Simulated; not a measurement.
# SiH4Se4: a spread of methods and bases, part 2 of 2

Gaussian basis; the settings change from run to run. Earlier steps stand in the parts before.

## Step 9: wB97X/6-31G

Options: charge +1, multiplicity 2, restricted open-shell orbitals, the search for lower states set to full.

in.yaml

```yaml
crystal:
  periodic: [false, false, false]
  atoms:
    - {symbol: Se, position_ang: [-0.328584, 1.284359, -2.145841]}
    - {symbol: Si, position_ang: [0.223116, 0.094678, -0.286553]}
    - {symbol: Se, position_ang: [2.432538, -0.318576, -0.639097]}
    - {symbol: Se, position_ang: [-1.120669, -1.739697, -0.248181]}
    - {symbol: Se, position_ang: [0.064131, 1.225256, 1.680343]}
    - {symbol: H, position_ang: [-1.449763, 1.947469, -1.465948]}
    - {symbol: H, position_ang: [2.408470, -1.517946, 0.209400]}
    - {symbol: H, position_ang: [-0.744340, -2.086042, 1.131062]}
    - {symbol: H, position_ang: [-1.396501, 1.064298, 1.747715]}
basis:
  gaussian: {orbitals: 6-31G}
total_charge: 1
magnetization: {spin_polarized: false, initial_magnetization: 1}
hamiltonian: {xc: {name: wB97X}}
scf: {lower_state_search: full}
```

Run with:

```bash
$ dft run in.yaml --threads 2 --pin off --events-out ev --progress --plain --max-ram 22528MiB --backend cpu
```

The log of the run:

```text
Functional definition: wB97X
  name "wB97X"
  cite "Chai & Head-Gordon, J. Chem. Phys. 128, 084106 (2008) doi:10.1063/1.2834918"
  cite "Becke, J. Chem. Phys. 107, 8554 (1997) doi:10.1063/1.475007"
  parameter omega = 0.3/bohr
  parameter cx = 0.157706
  parameter cx1 = 0.726479
  parameter cx2 = 1.04760
  parameter cx3 = -5.70635
  parameter cx4 = 13.2794
  parameter css1 = -4.33879
  parameter css2 = 18.2308
  parameter css3 = -31.7430
  parameter css4 = 17.2901
  parameter cos1 = 2.37031
  parameter cos2 = -11.3995
  parameter cos3 = 6.58405
  parameter cos4 = -3.78132
  # The coefficients of nought are those of the uniform gas.
  exchange = spin_sum(e_x_unif_sr(omega)*poly(b97_u_x, 1 - cx, cx1, cx2, cx3, cx4)) + cx*exact_x_sr(omega)
      + exact_x_lr(omega)
  correlation = spin_sum(e_c_pw_same_spin*poly(b97_u_same, 1, css1, css2, css3, css4))
      + integral(e_c_pw_opposite_spin*poly(b97_u_opposite, 1, cos1, cos2, cos3, cos4))
1272 factors; integrals over basis functions are off by at most 3.1e-4 eV
331 factors; integrals over basis functions are off by at most 4.7e-6 eV
mean field evaluation 1: about -269293.6228 eV, gradient 2.1e1 eV
mean field evaluation 2: about -269293.6258 eV, gradient 2.1e1 eV
mean field evaluation 4: about -269295.4371 eV, gradient 4.3e0 eV
mean field evaluation 8: about -269295.4816 eV, gradient 1.9e-1 eV
mean field evaluation 16: about -269295.5256 eV, gradient 1.6e0 eV
mean field evaluation 32: about -269295.4433 eV, gradient 4.8e-1 eV
mean field evaluation 64: about -269295.4665 eV, gradient 2.1e0 eV
mean field evaluation 96: about -269162.7677 eV, gradient 4.3e2 eV
mean field evaluation 128: about -269182.9414 eV, gradient 3.3e2 eV
mean field evaluation 160: about -269295.5463 eV, gradient 6.1e-5 eV
mean field evaluation 192: about -269295.3899 eV, gradient 3.0e0 eV
mean field -269295.55074266 eV, -9896.4289547124 hartree, gradient 5.4e-6 eV, S^2 0.750000; 17 other end points of the search recorded, 0 dependent functions left out
reference -269295.55070985 eV, -9896.4289535068 hartree; 77, 76 occupied and 60, 61 virtual orbitals, 1272 factors
Total energy: -269295.55070985 eV, -9896.4289535068 hartree
```

Wall time 4.4 min (2 threads of AMD EPYC 7R13, shared host); peak memory 1.4 GiB.

## Step 10: r2SCAN0/cc-pVTZ-DK

Options: the search for lower states set to full.

in.yaml, as its differences from that of step 9:

```diff
@@ -13,6 +13,5 @@
 basis:
-  gaussian: {orbitals: 6-31G}
-total_charge: 1
-magnetization: {spin_polarized: false, initial_magnetization: 1}
-hamiltonian: {xc: {name: wB97X}}
+  gaussian: {orbitals: cc-pVTZ-DK}
+hamiltonian: {xc: {name: r2SCAN0}}
 scf: {lower_state_search: full}
+output: {forces: true}
```

The command is unchanged.

The log of the run:

```text
Functional definition: r2SCAN0
  name "r2SCAN0"
  cite "Bursch, Neugebauer, Ehlert & Grimme, J. Chem. Phys. 156, 134105 (2022) doi:10.1063/5.0086040"
  cite "Furness, Kaplan, Ning, Perdew & Sun, J. Phys. Chem. Lett. 11, 8208 (2020) doi:10.1021/acs.jpclett.0c02405"
  cite "Furness, Kaplan, Ning, Perdew & Sun, J. Phys. Chem. Lett. 11, 9248 (2020) doi:10.1021/acs.jpclett.0c03077"
  parent r2scan
  parameter a = 0.25
  parameter k0 = 0.174
  parameter k1 = 0.065
  parameter a1 = 4.9479
  exchange = (1 - a)*r2scan_x(k0 = k0, k1 = k1, a1 = a1) + a*exact_x
  correlation = r2scan_c
2205 factors; their error is unknown
mean field evaluation 1: about -272438.8013 eV, gradient 1.3e1 eV
mean field evaluation 2: about -272439.1616 eV, gradient 8.0e0 eV
mean field evaluation 4: about -272439.3095 eV, gradient 6.4e-1 eV
mean field evaluation 8: about -272440.6373 eV, gradient 5.5e-2 eV
mean field evaluation 16: about -272440.1300 eV, gradient 1.3e1 eV
mean field -272440.63728611 eV, -10012.0087533681 hartree, gradient 3.2e-5 eV, S^2 0.000000; 0 other end points of the search recorded, 0 dependent functions left out
the calculation of the forces begins
reference -272440.63729601 eV, -10012.0087537318 hartree; 77, 77 occupied and 185, 185 virtual orbitals, 2205 factors
Total energy: -272440.63729601 eV, -10012.0087537318 hartree
Relativity: scalar
Atom 0 at    -0.328584     1.284359    -2.145841 Å, force    -0.144164     0.075077     0.131348 eV/Å
Atom 1 at     0.223116     0.094678    -0.286553 Å, force    -0.010674    -0.004775     0.014219 eV/Å
Atom 2 at     2.432538    -0.318576    -0.639097 Å, force    -0.045277    -0.163951     0.121538 eV/Å
Atom 3 at    -1.120669    -1.739697    -0.248181 Å, force     0.068135    -0.022857     0.190125 eV/Å
Atom 4 at     0.064131     1.225256     1.680343 Å, force    -0.198996    -0.038264    -0.015518 eV/Å
Atom 5 at    -1.449763     1.947469    -1.465948 Å, force     0.165344    -0.107332    -0.095023 eV/Å
Atom 6 at     2.408470    -1.517946     0.209400 Å, force    -0.004084     0.182800    -0.120214 eV/Å
Atom 7 at    -0.744340    -2.086042     1.131062 Å, force    -0.046040     0.055252    -0.205892 eV/Å
Atom 8 at    -1.396501     1.064298     1.747715 Å, force     0.215756     0.024051    -0.020582 eV/Å
Dipole moment:    -0.174137    -0.081526     0.232336 e Å
```

It took 30 s on 2 threads of AMD EPYC 7R13, shared host; peak memory 1.6 GiB.

Largest force 0.219 eV/Å, dipole 1.45 D.

## Step 11: All runs side by side

| level | charge | multiplicity | geometry | functions | energy (eV) | time |
| --- | --- | --- | --- | --- | --- | --- |
| SVWN5/6-31G* | 0 | 1 | relaxed | 167 | -268910.226 | 6.5 s |
| r2SCANh/def2-TZVP | 0 | 1 | shaken | 253 | -269342.773 | 33 s |
| BLYP/cc-pVTZ-DK | 0 | 1 | relaxed | 262 | -272456.338 | 15 s |
| PBE-QIDH/cc-pVTZ-DK | 0 | 1 | relaxed | 262 | -272368.018 | 34 s |
| SPW92/def2-mTZVP | 0 | 1 | scaled | 178 | -268939.484 | 12 s |
| CAM-B3LYP/def2-TZVP | -1 | 2 | relaxed | 253 | -269358.466 | 88 s |
| HSE06/aug-cc-pVDZ | 0 | 3 | relaxed | 207 | -269303.535 | 5.3 min |
| wB97X/6-31G | 1 | 2 | relaxed | 137 | -269295.551 | 4.4 min |
| r2SCAN0/cc-pVTZ-DK | 0 | 1 | relaxed | 262 | -272440.637 | 30 s |

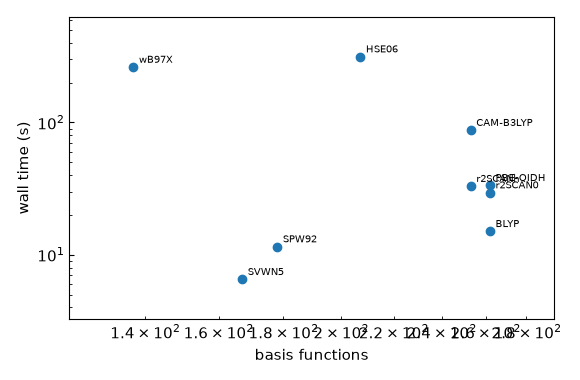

Wall time against the number of basis functions (shared host).

## Step 12: Results

The summary covers parts 1 to 2.

| quantity | value |
| --- | --- |
| runs | 9 |
| quickest | SVWN5/6-31G*, 6.5 s |
| slowest | HSE06/aug-cc-pVDZ, 5.3 min |
| spread of total energies, same state and geometry | 3546.1 eV |
| dipole, same state and geometry | 1.14 to 1.97 D |

HSE06/aug-cc-pVDZ took 48 times as long as SVWN5/6-31G*. The jobs differ in tasks and options as well as level. The totals spread over 3546 eV; they can't be compared across methods or bases. Some of these runs are scalar-relativistic and others not, which shifts the totals of all-electron atoms past neon by eV; core potentials, where a basis has them, take the core out of the total altogether. At the PBE0-D4/def2-TZVP geometry and in the same state, runs without warnings or point charges leave forces up to 0.62 eV/Å (BLYP/cc-pVTZ-DK), against 2.1 eV/Å where the atoms were moved. At that geometry and state the dipole changes by 73 % between the lowest and highest value.
